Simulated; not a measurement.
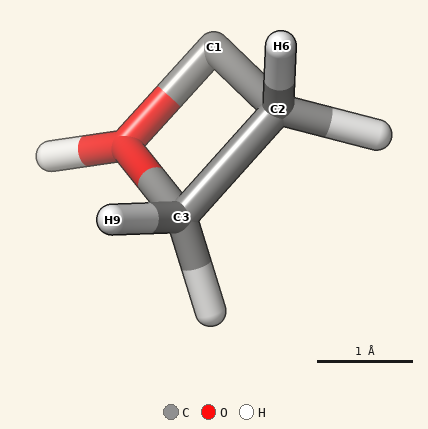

**Figure 1.** The input geometry (stick view, seen at a tilt; atoms are numbered from 1 in the order of the input). Bond lengths as drawn: C–C 1.50 to 1.52 Å, C–H 1.09 to 1.10 Å, C–O 1.40 to 1.52 Å and H–O 0.98 Å.

Run report: C3H5O (charge +1), single-point calculation

System: C3H5O, charge +1.
Method: RKS wB97M-V/def2-TZVPP.

The geometry comes from this level: PBE0-D4/def2-TZVP.

Input file:
```yaml
crystal:
  periodic: [false, false, false]
  atoms:
    - {symbol: C, position_ang: [-0.649364, 0.439774, -0.938042]}
    - {symbol: C, position_ang: [0.599964, 0.388202, -0.115711]}
    - {symbol: C, position_ang: [0.002830, -0.642562, 0.835182]}
    - {symbol: O, position_ang: [-1.209179, -0.505386, -0.073076]}
    - {symbol: H, position_ang: [-2.107488, -0.893197, -0.123418]}
    - {symbol: H, position_ang: [0.840596, 1.370821, 0.304937]}
    - {symbol: H, position_ang: [1.459171, 0.070018, -0.716428]}
    - {symbol: H, position_ang: [0.360436, -1.668798, 0.787242]}
    - {symbol: H, position_ang: [-0.276149, -0.329638, 1.838946]}
basis:
  gaussian: {orbitals: def2-TZVPP}
total_charge: 1
hamiltonian: {xc: {name: wB97M-V}}
```

Run on 2 threads of Arm Neoverse V1, 23 GiB of memory available, shared host.

Launched with:
```bash
dft run in.yaml --threads 2 --pin off --events-out ev --progress --plain --max-ram 4352MiB
```

Log:
```
Functional definition: wB97M-V
  name "wB97M-V"
  cite "Mardirossian & Head-Gordon, J. Chem. Phys. 144, 214110 (2016) doi:10.1063/1.4952647"
  cite "Becke, J. Chem. Phys. 107, 8554 (1997) doi:10.1063/1.475007"
  cite "Vydrov & Van Voorhis, J. Chem. Phys. 133, 244103 (2010) doi:10.1063/1.3521275"
  # Of w^i u^j: cxij and so on, Table III.
  parameter omega = 0.3/bohr
  parameter cx = 0.15
  parameter cx01 = 1.007
  parameter cx10 = 0.259
  parameter css00 = 0.443
  parameter css04 = -1.437
  parameter css10 = -4.535
  parameter css20 = -3.390
  parameter css43 = 4.278
  parameter cos00 = 1.000
  parameter cos10 = 1.358
  parameter cos20 = 2.924
  parameter cos21 = -8.812
  parameter cos60 = -1.390
  parameter cos61 = 9.142
  parameter b = 6.0
  parameter c = 0.01
  gx(w, u) = 1 - cx + cx01*u + cx10*w
  gss(w, u) = css00 + css04*u^4 + css10*w + css20*w^2 + css43*w^4*u^3
  gos(w, u) = cos00 + cos10*w + (cos20 + cos21*u)*w^2 + (cos60 + cos61*u)*w^6
  exchange = spin_sum(e_x_unif_sr(omega)*gx(b97_w, b97_u_x)) + cx*exact_x_sr(omega) + exact_x_lr(omega)
  correlation = spin_sum(e_c_pw_mod_same_spin*gss(b97_w, b97_u_same))
      + integral(e_c_pw_mod_opposite_spin*gos(b97_w_opposite, b97_u_opposite)) + vv10(b, c)
986 factors; their error is unknown
249 factors; integrals over basis functions are off by at most 1.0e-5 eV
mean field evaluation 1: about -5219.9853 eV, gradient 6.2e1 eV
mean field evaluation 2: about -5221.5984 eV, gradient 5.7e1 eV
mean field evaluation 4: about -5227.0851 eV, gradient 2.5e0 eV
mean field evaluation 8: about -5227.1039 eV, gradient 5.0e-2 eV
mean field evaluation 16: about -5227.0811 eV, gradient 3.9e-5 eV
mean field -5227.08111285 eV, -192.0916878543 hartree, gradient 3.9e-5 eV, S^2 0.000000; 0 other end points of the search recorded, 0 dependent functions left out
reference -5227.08115380 eV, -192.0916893595 hartree; 15, 15 occupied and 179, 179 virtual orbitals, 986 factors
Total energy: -5227.08115380 eV, -192.0916893595 hartree
```

Key numbers:

```json
{"quantity": "outcome", "value": "converged"}
{"quantity": "total energy", "value": "−5227.0812 eV"}
{"quantity": "SCF solution under orbital rotations", "value": "stable"}
{"quantity": "wall time", "value": "7.5 s (CPU time 15 s)"}
{"quantity": "peak memory", "value": "0.46 GiB"}
```
